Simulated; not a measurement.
# AlRu: elastic constants, part 2 of 2

This session takes AlRu and sets out to tighten the relaxation for response calculations and compute the elastic constants.

DFT PBE, scalar-relativistic, plane waves, PAW. Earlier steps stand in the parts before.

### 3 Elastic constants, atoms relaxed

Input file input.yaml:

```yaml
crystal:
  lattice:
    - [3.0061613443, 0.0, 0.0]
    - [0.0, 3.0061613443, 0.0]
    - [0.0, 0.0, 3.0061613443]
  atoms:
    - { symbol: Al, position: [0.0, 0.0, 0.0] }
    - { symbol: Ru, position: [0.5, 0.5, 0.5] }
basis:
  ecutwfc: 420
kpoints:
  mp_grid: { grid: [14, 14, 14] }
hamiltonian:
  xc: pbe
scf:
  occupations: { method: fermi_dirac, width: 0.15 }
output:
  forces: true
  stress: true
  eigenvalues: true
elastic:
  mode: relaxed_ion
  amplitude: 0.005
```

Command:

```console
$ dft run input.yaml --threads 1 --pin off --max-ram 2560MiB --backend cpu --events-out ev --progress --plain --runs-dir out
```

Output:

```text
Warning: RAYON_NUM_THREADS=1 ignored (pool sized by the plan → 1); use --threads N
band count auto-derived: 15 (N_el = 19.0; filled up to band 10; 14 by the electrons, moments and atoms)
Engine: dft, aarch64-unknown-linux-gnu
Pseudopotentials: kind: paw
Pseudopotential: Al, paw, valence charge 3, recommended cutoff 420 eV (normal), Al.paw
Pseudopotential: Ru, paw, valence charge 16, recommended cutoff 420 eV (normal), Ru.paw
Functional definition: PBE
  parameter kappa = 0.804
  parameter beta = 0.06672455060314922
  exchange = pbe_x(kappa = kappa, mu = beta*pi^2/3)
  correlation = pbe_c(beta = beta)
Crystal: 2 atoms, lattice volume = 27.167 Å³
Basis set: ecut = 420 eV, 515 PW (Γ), exchange–correlation on 48×48×48 points (8 copies of the dense FFT grid, shifted against one another)
Bands: 15, of which v1, the nominal top of the filled ones, is band 10 counted from 1 (9 counted from 0)
Symmetry: 48 space group operations
Space group: Pm-3m (ITA 221), of the structure as read, at distance tolerance 3.0e-5 Å
k-points: 120 of 2744
Non-local potential: Al, projectors of the file, l = 0: 2, l = 1: 2, l = 2: 1
Non-local potential: Ru, projectors of the file, l = 0: 3, l = 1: 2, l = 2: 2, l = 3: 1
PAW form: soft (Blöchl's): semilocal exchange-correlation on the pseudo side does not see the compensation charge
PAW one-centre angular grid: Al, 110 points (default); XC on 64 Gauss nodes
PAW one-centre angular grid: Ru, 590 points (default); XC on 64 Gauss nodes
Initial density: superposition of atomic densities (neutral atoms: chi_scale 0, normalization atom), corrected by the library's trained network
Initial wavefunctions: pseudopotential atomic-orbital guess
Functional: x = pbe(κ = 0.804, μ = 0.2195149727645171), c = pbe(β = 0.06672455060314922)
SCF iter   1: F=—  HF=-6417.525864 eV  |F-HF|=—  |Δ(HF+E_count)|=         —  Δρ=3.46e-3  dr2=3.27e-3  ethr=1.77e-3  ⟨swp⟩=5.0  Hψ=9633  notcnv=0
preconditioner: auto → none  [metal: Δε(μ)=0.020 eV  Ē_g=9.871 eV  σ=0.150 eV  W_gap=0.03  n_scr=6 (ndim 8)  ℏωp=23.6 eV  f_vac=0.000  D(μ)=1.61/eV (n_scr^D=18)  sad-step TF]
SCF iter   2: F=—  HF=-6417.525349 eV  |F-HF|=—  |Δ(HF+E_count)|=   5.15e-4  Δρ=2.12e-3  dr2=1.44e-3  ethr=1.72e-5  ⟨swp⟩=2.1  Hψ=2934  notcnv=0
SCF iter   3: F=—  HF=-6417.525083 eV  |F-HF|=—  |Δ(HF+E_count)|=   2.65e-4  Δρ=3.02e-4  dr2=1.73e-5  ethr=7.58e-6  ⟨swp⟩=1.8  Hψ=2084  notcnv=0
SCF iter   4: F=—  HF=-6417.525059 eV  |F-HF|=—  |Δ(HF+E_count)|=   2.45e-5  Δρ=9.11e-5  dr2=9.24e-7  ethr=9.12e-8  ⟨swp⟩=2.1  Hψ=2291  notcnv=0
SCF iter   5: F=—  HF=-6417.525059 eV  |F-HF|=—  |Δ(HF+E_count)|=   4.61e-7  Δρ=1.15e-5  dr2=7.64e-9  ethr=4.86e-9  ⟨swp⟩=2.1  Hψ=2889  notcnv=0
SCF iter   6: F=—  HF=-6417.525059 eV  |F-HF|=—  |Δ(HF+E_count)|=  3.06e-10  Δρ=2.62e-6  dr2=3.19e-10  ethr=4.02e-11  ⟨swp⟩=1.5  Hψ=2049  notcnv=0
SCF iter   7: F=—  HF=-6417.525059 eV  |F-HF|=—  |Δ(HF+E_count)|=  9.09e-12  Δρ=4.21e-7  dr2=9.24e-12  ethr=1.68e-12  ⟨swp⟩=2.6  Hψ=2870  notcnv=0
SCF iter   8: F=-6417.525059 eV  HF=-6417.525059 eV  |F-HF|=2.73e-12  |Δ(HF+E_count)|=  2.73e-12  Δρ=1.49e-8  dr2=7.23e-15  ethr=1.00e-12  ⟨swp⟩=3.6  Hψ=7547  notcnv=0
SCF 1 converged in 8 iterations: F = -6417.525059 eV  dr2 = 7.23e-15
Crystal: 2 atoms, lattice volume = 26.895 Å³
Basis set: ecut = 420 eV, 505 PW (Γ), exchange–correlation on 48×48×48 points (8 copies of the dense FFT grid, shifted against one another)
Symmetry: 16 space group operations
k-points: 288 of 2744
Initial density: handed on by an earlier stage of this run
Initial wavefunctions: those handed on with the density
iter 1 solved again at ethr=3.91e-6 eV; its pass at ethr=3.10e-3 eV (dr2=7.43e-4 eV) is discarded
SCF iter   1: F=—  HF=-6417.522477 eV  |F-HF|=—  |Δ(HF+E_count)|=         —  Δρ=1.40e-3  dr2=5.72e-4  ethr=3.91e-6  ⟨swp⟩=2.0  Hψ=26982  notcnv=0
preconditioner: auto → none  [metal: Δε(μ)=0.011 eV  Ē_g=9.968 eV  σ=0.150 eV  W_gap=0.02  n_scr=6 (ndim 8)  ℏωp=23.7 eV  f_vac=0.000  D(μ)=1.59/eV (n_scr^D=18)]
SCF iter   2: F=—  HF=-6417.522366 eV  |F-HF|=—  |Δ(HF+E_count)|=   1.11e-4  Δρ=5.50e-4  dr2=6.46e-5  ethr=3.01e-6  ⟨swp⟩=1.1  Hψ=4356  notcnv=0
SCF iter   3: F=—  HF=-6417.522332 eV  |F-HF|=—  |Δ(HF+E_count)|=   3.48e-5  Δρ=1.09e-4  dr2=3.05e-6  ethr=3.40e-7  ⟨swp⟩=1.1  Hψ=4371  notcnv=0
SCF iter   4: F=—  HF=-6417.522331 eV  |F-HF|=—  |Δ(HF+E_count)|=   7.69e-7  Δρ=1.34e-5  dr2=1.41e-8  ethr=1.61e-8  ⟨swp⟩=2.3  Hψ=6112  notcnv=0
SCF iter   5: F=—  HF=-6417.522331 eV  |F-HF|=—  |Δ(HF+E_count)|=   2.99e-7  Δρ=3.13e-6  dr2=1.31e-9  ethr=7.42e-11  ⟨swp⟩=2.2  Hψ=6700  notcnv=0
SCF iter   6: F=—  HF=-6417.522331 eV  |F-HF|=—  |Δ(HF+E_count)|=  2.77e-10  Δρ=6.49e-7  dr2=6.68e-11  ethr=6.88e-12  ⟨swp⟩=2.2  Hψ=6895  notcnv=0
SCF iter   7: F=—  HF=-6417.522331 eV  |F-HF|=—  |Δ(HF+E_count)|=  2.00e-11  Δρ=1.13e-7  dr2=7.80e-13  ethr=3.51e-13 (applied; sched 1.00e-12)  ⟨swp⟩=2.8  Hψ=6934  notcnv=0  defer=15
SCF iter   8: F=—  HF=-6417.522331 eV  |F-HF|=—  |Δ(HF+E_count)|=  1.82e-12  Δρ=2.13e-8  dr2=1.18e-13  ethr=1.00e-12  ⟨swp⟩=4.0  Hψ=13820  notcnv=0
SCF iter   9: F=-6417.522331 eV  HF=-6417.522331 eV  |F-HF|=0.00e0  |Δ(HF+E_count)|=    0.00e0  Δρ=1.77e-9  dr2=8.24e-16  ethr=1.00e-12  ⟨swp⟩=3.1  Hψ=11066  notcnv=0
SCF 2 converged in 9 iterations: F = -6417.522331 eV  dr2 = 8.24e-16
Crystal: 2 atoms, lattice volume = 27.438 Å³
iter 1 solved again at ethr=1.40e-9 eV; its pass at ethr=3.10e-3 eV (dr2=2.66e-7 eV) is discarded
SCF iter   1: F=—  HF=-6417.522480 eV  |F-HF|=—  |Δ(HF+E_count)|=         —  Δρ=6.62e-5  dr2=2.81e-7  ethr=1.40e-9  ⟨swp⟩=2.2  Hψ=25698  notcnv=0  defer=1
preconditioner: auto → none  [metal: Δε(μ)=0.003 eV  Ē_g=9.802 eV  σ=0.150 eV  W_gap=0.00  n_scr=6 (ndim 8)  ℏωp=23.5 eV  f_vac=0.000  D(μ)=1.62/eV (n_scr^D=18)]
SCF iter   2: F=—  HF=-6417.522457 eV  |F-HF|=—  |Δ(HF+E_count)|=   2.23e-5  Δρ=3.04e-5  dr2=4.55e-8  ethr=1.40e-9  ⟨swp⟩=2.1  Hψ=5106  notcnv=0  defer=1
SCF iter   3: F=—  HF=-6417.522457 eV  |F-HF|=—  |Δ(HF+E_count)|=   1.81e-7  Δρ=5.57e-6  dr2=2.61e-9  ethr=2.39e-10  ⟨swp⟩=1.0  Hψ=4320  notcnv=0  defer=1
SCF iter   4: F=—  HF=-6417.522457 eV  |F-HF|=—  |Δ(HF+E_count)|=   5.17e-9  Δρ=6.38e-7  dr2=5.57e-11  ethr=1.37e-11  ⟨swp⟩=2.4  Hψ=6910  notcnv=0  defer=1
SCF iter   5: F=—  HF=-6417.522457 eV  |F-HF|=—  |Δ(HF+E_count)|=  6.55e-11  Δρ=8.89e-8  dr2=6.35e-13  ethr=2.93e-13 (applied; sched 1.00e-12)  ⟨swp⟩=2.2  Hψ=5815  notcnv=0  defer=3
SCF iter   6: F=-6417.522457 eV  HF=-6417.522457 eV  |F-HF|=0.00e0  |Δ(HF+E_count)|=  1.82e-12  Δρ=1.15e-8  dr2=1.76e-14  ethr=1.00e-12  ⟨swp⟩=4.0  Hψ=13688  notcnv=0
SCF 3 converged in 6 iterations: F = -6417.522457 eV  dr2 = 1.76e-14
Crystal: 2 atoms, lattice volume = 27.303 Å³
SCF iter   1: F=—  HF=-6417.524406 eV  |F-HF|=—  |Δ(HF+E_count)|=         —  Δρ=5.50e-6  dr2=2.09e-10  ethr=1.00e-12  ⟨swp⟩=8.6  Hψ=31087  notcnv=0  defer=1
preconditioner: auto → none  [metal: Δε(μ)=0.003 eV  Ē_g=9.840 eV  σ=0.150 eV  W_gap=0.00  n_scr=6 (ndim 8)  ℏωp=23.6 eV  f_vac=0.000  D(μ)=1.61/eV (n_scr^D=18)]
SCF iter   2: F=—  HF=-6417.524406 eV  |F-HF|=—  |Δ(HF+E_count)|=   1.10e-8  Δρ=2.74e-6  dr2=5.04e-11  ethr=1.00e-12  ⟨swp⟩=1.0  Hψ=6625  notcnv=0  defer=1
SCF iter   3: F=—  HF=-6417.524406 eV  |F-HF|=—  |Δ(HF+E_count)|=   3.66e-9  Δρ=8.35e-8  dr2=4.95e-13  ethr=2.65e-13 (applied; sched 1.00e-12)  ⟨swp⟩=1.0  Hψ=4381  notcnv=0  defer=5
SCF iter   4: F=-6417.524406 eV  HF=-6417.524406 eV  |F-HF|=1.82e-12  |Δ(HF+E_count)|=    0.00e0  Δρ=1.16e-8  dr2=5.54e-15  ethr=1.00e-12  ⟨swp⟩=4.0  Hψ=13720  notcnv=0
SCF 4 converged in 4 iterations: F = -6417.524406 eV  dr2 = 5.54e-15
Crystal: 2 atoms, lattice volume = 27.031 Å³
Basis set: ecut = 420 eV, 513 PW (Γ), exchange–correlation on 48×48×48 points (8 copies of the dense FFT grid, shifted against one another)
SCF iter   1: F=—  HF=-6417.524390 eV  |F-HF|=—  |Δ(HF+E_count)|=         —  Δρ=3.05e-6  dr2=8.46e-11  ethr=1.00e-12  ⟨swp⟩=8.9  Hψ=31427  notcnv=0  defer=1
preconditioner: auto → none  [metal: Δε(μ)=0.006 eV  Ē_g=9.929 eV  σ=0.150 eV  W_gap=0.01  n_scr=6 (ndim 8)  ℏωp=23.7 eV  f_vac=0.000  D(μ)=1.60/eV (n_scr^D=18)]
SCF iter   2: F=—  HF=-6417.524390 eV  |F-HF|=—  |Δ(HF+E_count)|=   3.18e-9  Δρ=1.52e-6  dr2=1.76e-11  ethr=4.45e-13 (applied; sched 1.00e-12)  ⟨swp⟩=1.0  Hψ=6624  notcnv=0  defer=1
SCF iter   3: F=—  HF=-6417.524390 eV  |F-HF|=—  |Δ(HF+E_count)|=   1.06e-9  Δρ=1.12e-7  dr2=2.87e-13  ethr=9.27e-14 (applied; sched 1.00e-12)  ⟨swp⟩=1.3  Hψ=4854  notcnv=0  defer=28
SCF iter   4: F=-6417.524390 eV  HF=-6417.524390 eV  |F-HF|=3.64e-12  |Δ(HF+E_count)|=  1.82e-12  Δρ=9.22e-9  dr2=3.95e-15  ethr=1.00e-12  ⟨swp⟩=4.0  Hψ=13705  notcnv=0
SCF 5 converged in 4 iterations: F = -6417.524390 eV  dr2 = 3.95e-15
Crystal: 2 atoms, lattice volume = 27.166 Å³
Basis set: ecut = 420 eV, 511 PW (Γ), exchange–correlation on 48×48×48 points (8 copies of the dense FFT grid, shifted against one another)
Symmetry: 8 space group operations
k-points: 456 of 2744
iter 1 solved again at ethr=5.12e-7 eV; its pass at ethr=3.10e-3 eV (dr2=9.73e-5 eV) is discarded
SCF iter   1: F=—  HF=-6417.524059 eV  |F-HF|=—  |Δ(HF+E_count)|=         —  Δρ=6.77e-4  dr2=9.59e-5  ethr=5.12e-7  ⟨swp⟩=2.1  Hψ=42875  notcnv=0
preconditioner: auto → none  [metal: Δε(μ)=0.008 eV  Ē_g=9.884 eV  σ=0.150 eV  W_gap=0.01  n_scr=6 (ndim 8)  ℏωp=23.6 eV  f_vac=0.000  D(μ)=1.61/eV (n_scr^D=18)]
SCF iter   2: F=—  HF=-6417.524015 eV  |F-HF|=—  |Δ(HF+E_count)|=   4.38e-5  Δρ=2.58e-4  dr2=1.12e-5  ethr=5.05e-7  ⟨swp⟩=1.0  Hψ=6789  notcnv=0
SCF iter   3: F=—  HF=-6417.524013 eV  |F-HF|=—  |Δ(HF+E_count)|=   1.77e-6  Δρ=4.59e-5  dr2=2.22e-7  ethr=5.90e-8  ⟨swp⟩=1.1  Hψ=6901  notcnv=0
SCF iter   4: F=—  HF=-6417.524013 eV  |F-HF|=—  |Δ(HF+E_count)|=   1.74e-8  Δρ=7.04e-6  dr2=2.51e-9  ethr=1.17e-9  ⟨swp⟩=2.3  Hψ=9830  notcnv=0
SCF iter   5: F=—  HF=-6417.524013 eV  |F-HF|=—  |Δ(HF+E_count)|=   2.20e-9  Δρ=1.02e-6  dr2=1.09e-10  ethr=1.32e-11  ⟨swp⟩=2.4  Hψ=10836  notcnv=0
SCF iter   6: F=—  HF=-6417.524013 eV  |F-HF|=—  |Δ(HF+E_count)|=  3.73e-11  Δρ=2.79e-7  dr2=6.56e-12  ethr=5.75e-13 (applied; sched 1.00e-12)  ⟨swp⟩=2.0  Hψ=10907  notcnv=0  defer=3
SCF iter   7: F=-6417.524013 eV  HF=-6417.524013 eV  |F-HF|=9.09e-13  |Δ(HF+E_count)|=  9.09e-13  Δρ=3.38e-8  dr2=8.92e-14  ethr=1.00e-12  ⟨swp⟩=2.7  Hψ=26478  notcnv=0
SCF 6 converged in 7 iterations: F = -6417.524013 eV  dr2 = 8.92e-14
iter 1 solved again at ethr=6.45e-10 eV; its pass at ethr=3.10e-3 eV (dr2=1.23e-7 eV) is discarded
SCF iter   1: F=—  HF=-6417.524034 eV  |F-HF|=—  |Δ(HF+E_count)|=         —  Δρ=3.58e-5  dr2=1.22e-7  ethr=6.45e-10  ⟨swp⟩=2.1  Hψ=40154  notcnv=0
preconditioner: auto → none  [metal: Δε(μ)=0.009 eV  Ē_g=9.884 eV  σ=0.150 eV  W_gap=0.02  n_scr=6 (ndim 8)  ℏωp=23.6 eV  f_vac=0.000  D(μ)=1.61/eV (n_scr^D=18)]
SCF iter   2: F=—  HF=-6417.524013 eV  |F-HF|=—  |Δ(HF+E_count)|=   2.09e-5  Δρ=1.45e-5  dr2=2.07e-8  ethr=6.40e-10  ⟨swp⟩=2.1  Hψ=8058  notcnv=0
SCF iter   3: F=—  HF=-6417.524013 eV  |F-HF|=—  |Δ(HF+E_count)|=   3.24e-8  Δρ=2.48e-6  dr2=6.66e-10  ethr=1.09e-10  ⟨swp⟩=1.2  Hψ=7409  notcnv=0
SCF iter   4: F=—  HF=-6417.524013 eV  |F-HF|=—  |Δ(HF+E_count)|=  4.99e-10  Δρ=3.63e-7  dr2=4.98e-12  ethr=3.51e-12  ⟨swp⟩=2.3  Hψ=10599  notcnv=0
SCF iter   5: F=—  HF=-6417.524013 eV  |F-HF|=—  |Δ(HF+E_count)|=  3.73e-11  Δρ=7.40e-8  dr2=3.02e-13  ethr=2.62e-14 (applied; sched 1.00e-12)  ⟨swp⟩=2.4  Hψ=10449  notcnv=0  defer=49
SCF iter   6: F=-6417.524013 eV  HF=-6417.524013 eV  |F-HF|=9.09e-13  |Δ(HF+E_count)|=    0.00e0  Δρ=4.52e-9  dr2=3.08e-15  ethr=1.00e-12  ⟨swp⟩=4.0  Hψ=21217  notcnv=0
SCF 7 converged in 6 iterations: F = -6417.524013 eV  dr2 = 3.08e-15
SCF iter   1: F=—  HF=-6417.524801 eV  |F-HF|=—  |Δ(HF+E_count)|=         —  Δρ=5.80e-6  dr2=2.10e-10  ethr=1.00e-12  ⟨swp⟩=8.5  Hψ=48330  notcnv=0
preconditioner: auto → none  [metal: Δε(μ)=0.006 eV  Ē_g=9.883 eV  σ=0.150 eV  W_gap=0.01  n_scr=6 (ndim 8)  ℏωp=23.6 eV  f_vac=0.000  D(μ)=1.61/eV (n_scr^D=18)]
SCF iter   2: F=—  HF=-6417.524801 eV  |F-HF|=—  |Δ(HF+E_count)|=   1.21e-8  Δρ=2.90e-6  dr2=5.09e-11  ethr=1.00e-12  ⟨swp⟩=1.0  Hψ=10488  notcnv=0
SCF iter   3: F=—  HF=-6417.524801 eV  |F-HF|=—  |Δ(HF+E_count)|=   4.02e-9  Δρ=7.67e-8  dr2=4.85e-13  ethr=2.68e-13 (applied; sched 1.00e-12)  ⟨swp⟩=1.0  Hψ=6814  notcnv=0  defer=3
SCF iter   4: F=-6417.524801 eV  HF=-6417.524801 eV  |F-HF|=0.00e0  |Δ(HF+E_count)|=  1.82e-12  Δρ=7.19e-9  dr2=6.44e-15  ethr=1.00e-12  ⟨swp⟩=4.0  Hψ=21736  notcnv=0
SCF 8 converged in 4 iterations: F = -6417.524801 eV  dr2 = 6.44e-15
SCF iter   1: F=—  HF=-6417.524801 eV  |F-HF|=—  |Δ(HF+E_count)|=         —  Δρ=5.80e-6  dr2=2.10e-10  ethr=1.00e-12  ⟨swp⟩=8.9  Hψ=49949  notcnv=0
SCF iter   2: F=—  HF=-6417.524801 eV  |F-HF|=—  |Δ(HF+E_count)|=   1.21e-8  Δρ=2.90e-6  dr2=5.09e-11  ethr=1.00e-12  ⟨swp⟩=1.0  Hψ=10488  notcnv=0
SCF iter   3: F=—  HF=-6417.524801 eV  |F-HF|=—  |Δ(HF+E_count)|=   4.03e-9  Δρ=7.47e-8  dr2=4.47e-13  ethr=2.68e-13 (applied; sched 1.00e-12)  ⟨swp⟩=1.0  Hψ=6822  notcnv=0  defer=3
SCF iter   4: F=-6417.524801 eV  HF=-6417.524801 eV  |F-HF|=0.00e0  |Δ(HF+E_count)|=  3.64e-12  Δρ=7.32e-9  dr2=6.43e-15  ethr=1.00e-12  ⟨swp⟩=4.0  Hψ=21628  notcnv=0
SCF 9 converged in 4 iterations: F = -6417.524801 eV  dr2 = 6.43e-15
SCF converged after 8 iterations
Free energy (F): -6417.525059 eV
Harris-Foulkes:  -6417.525059 eV  (|F-HF|=2.73e-12)
Internal energy: -6417.408009 eV  (E = F + TS)
E sigma→0 (E₀):  -6417.466534 eV
Entropy (-TS):   -0.117050 eV (-58.525 meV/atom)
Fermi energy:    15.870453 eV
--- Per-component energies (eV) ---
  E_band       = -124.556275
  E_kinetic    = 542.560039
  E_local      = -1812.027396  (includes V_loc(G=0)·N_el)
  E_nonlocal   = 354.583514
  E_hartree    = 643.747427
  E_xc         = -231.938068
  E_vxc        = -270.343719  (∫ρ·V_xc dr)
  E_paw        = -3929.172174  (= ΣΔE_a)
  E_vpaw       = -226.823397  (= ΣTr[D̂ρ^β])
  E_aug_tail   = -0.000169  (compensation charges beyond the density's cutoff)
  E_ewald      = -1985.161182
  E_smearing   = -0.117050  (= −TS)
  E_closure    = -0.000000  (closes the sum)
  Σ components = -6417.525059   (vs F -6417.525059, Δ=0.00e0)
--- Forces (eV/Å), atoms counted from 1 ---
  atom   1  Al    -0.00000000     0.00000000    -0.00000000
  atom   2  Ru     0.00000000    -0.00000000     0.00000000
  max |Σ_I F_I| component: 4.14e-29 eV/Å
--- Stress (GPa, compression-positive) ---
       -0.000011      -0.000000       0.000000
        0.000000      -0.000011       0.000000
        0.000000       0.000000      -0.000011
  P = ⅓ Tr σ = -0.0000 GPa (-0.000 kbar)
--- Band table (eV; the first three rows and the last of 120) ---
  k-point 0: bands = ["-55.9532", "-25.9060", "-25.9060", "-25.9060", "6.2580", "12.3471", "12.3471", "16.0089", "16.0089", "16.0089", "21.8451", "21.8451", "21.8451", "26.6792", "26.6792"]
  k-point 1: bands = ["-55.9525", "-25.9159", "-25.9052", "-25.9052", "6.3546", "12.3800", "12.3810", "15.8883", "15.8883", "16.0207", "21.3627", "22.0398", "22.0398", "26.4656", "27.0620"]
  k-point 2: bands = ["-55.9505", "-25.9437", "-25.9029", "-25.9029", "6.6401", "12.4508", "12.4782", "15.5806", "15.5806", "16.0540", "20.3417", "22.5694", "22.5694", "25.9061", "27.7413"]
  k-point 119: bands = ["-55.9102", "-26.0579", "-26.0579", "-26.0579", "11.2869", "11.2869", "11.2869", "17.4268", "17.4268", "18.3269", "19.9299", "19.9299", "19.9299", "24.2338", "24.2338"]
--- Elastic constants: 2 strain directions × 4 members + reference (group order 48) ---
  dense FFT box of the reference and of every strained cell: 24×24×24
  strains applied: 11, 23; error gains: componentwise 1.00 (the most a stress slope's error grows in a printed constant), spectral 1.73 (1 for all six strains in a standard setting)
  C = ∂σ_k/∂η_j (tension-positive GPa; Voigt order 11 22 33 23 13 12):
       314.300    145.137    145.137     -0.000     -0.000     -0.000
       145.137    314.300    145.137     -0.000     -0.000     -0.000
       145.137    145.137    314.300     -0.000     -0.000     -0.000
        -0.000     -0.000      0.000    123.881      0.000      0.000
         0.000      0.000     -0.000     -0.000    123.881      0.000
        -0.000      0.000     -0.000      0.000      0.000    123.881
  reference stress σ⁰ (GPa):      0.000      0.000      0.000     -0.000     -0.000      0.000
  C* (energy form; C + prestress term) asymmetry max|C*_kj − C*_jk| = 5.684e-14 GPa — a small one proves nothing (zero by symmetry where the batch's group is 432, −43m or m−3m); a large one is finite-difference/SCF noise where every solve meets its electron count
  moduli (Voigt/Reuss/Hill, GPa): K = 201.52/201.52/201.52   G = 108.16/104.47/106.31   E = 271.24   ν = 0.276
  mechanically stable: yes (min eigenvalue of sym C = 123.88 GPa)
  strain η (Voigt 11):  stress-route row diagonal C_11 = 314.30 GPa, energy-path curvature d²(F+E_count+ΔE)/dδ²/Ω₀ = 314.27 GPa
    cells at ±δ against ±2δ: C11 314.37 and 314.56 GPa, apart by 0.06 % of the column's largest entry
         δ    σ_11 (GPa)             F (eV)   n_scf  n_hpsi   n_pw
    -1.000e-2      -3.2585       -6417.5223311       9   91296    552   relax 0 steps, max|allowed force component| 2.57e-28 eV/Å
    -5.000e-3      -1.5999       -6417.5243900       4   60654    552   relax 0 steps, max|allowed force component| 9.47e-30 eV/Å
     5.000e-3       1.5438       -6417.5244056       4   59859    552   relax 0 steps, max|allowed force component| 1.28e-29 eV/Å
     1.000e-2       3.0328       -6417.5224574       6   65587    552   relax 0 steps, max|allowed force component| 3.16e-30 eV/Å
  strain η (Voigt 23):  stress-route row diagonal C_44 = 123.88 GPa, energy-path curvature d²(F+E_count+ΔE)/dδ²/Ω₀ = 123.86 GPa
    cells at ±δ against ±2δ: C44 123.87 and 123.84 GPa, apart by 0.03 % of the column's largest entry
         δ    σ_23 (GPa)             F (eV)   n_scf  n_hpsi   n_pw
    -1.000e-2      -1.2384       -6417.5240132       7  121028    552   relax 0 steps, max|allowed force component| 1.24e-29 eV/Å
    -5.000e-3      -0.6193       -6417.5248012       4   95297    552   relax 0 steps, max|allowed force component| 6.41e-30 eV/Å
     5.000e-3       0.6193       -6417.5248012       4   93778    552   relax 0 steps, max|allowed force component| 6.21e-30 eV/Å
     1.000e-2       1.2384       -6417.5240132       6  104308    552   relax 0 steps, max|allowed force component| 2.52e-29 eV/Å
```

It took 67 s on 1 thread of Arm Neoverse V1, shared host; peak memory 0.45 GiB.

Derived from the tensor and the density, 7.827 g/cm³, with v_l = √((B+4G/3)/ρ), v_t = √(G/ρ), v_m = [(2/v_t³+1/v_l³)/3]^(−1/3) and Θ = (ħ/k_B)·v_m·(6π²n/V)^(1/3):

| quantity | value |
| --- | --- |
| bulk modulus B | 201.5 GPa |
| shear modulus G | 106.3 GPa |
| B/G | 1.90 |
| universal anisotropy index | 0.18 |
| sound speeds v_l, v_t | 6623, 3685 m/s |
| Debye temperature Θ | 512 K |

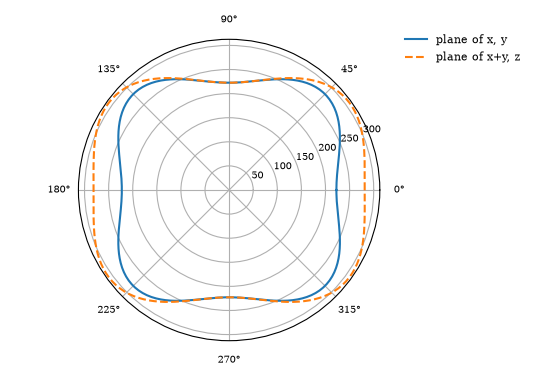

Young's modulus (GPa, as the radius) by direction in planes through the Cartesian axes; the angle runs from the first direction named to the second, and planes that repeat another are left out.

### 4 Summary of results

The summary covers parts 1 to 2.

| quantity | value |
| --- | --- |
| C11, C12, C44 (relaxed-ion) | 314, 145, 124 GPa |
| B, G, E (Hill) (relaxed-ion) | 202, 106, 271 GPa |
| Poisson ratio (relaxed-ion) | 0.28 |
| Debye temperature | 512 K |

**Reading.** It is stable against strain: the least eigenvalue of C is 124 GPa. B/G = 1.90 lies over 1.75, which by Pugh's rule of thumb suggests ductile behaviour; Young's modulus ranges from about 223 to 308 GPa with direction. In a metal such response values depend on mesh and smearing, which were not converged here.
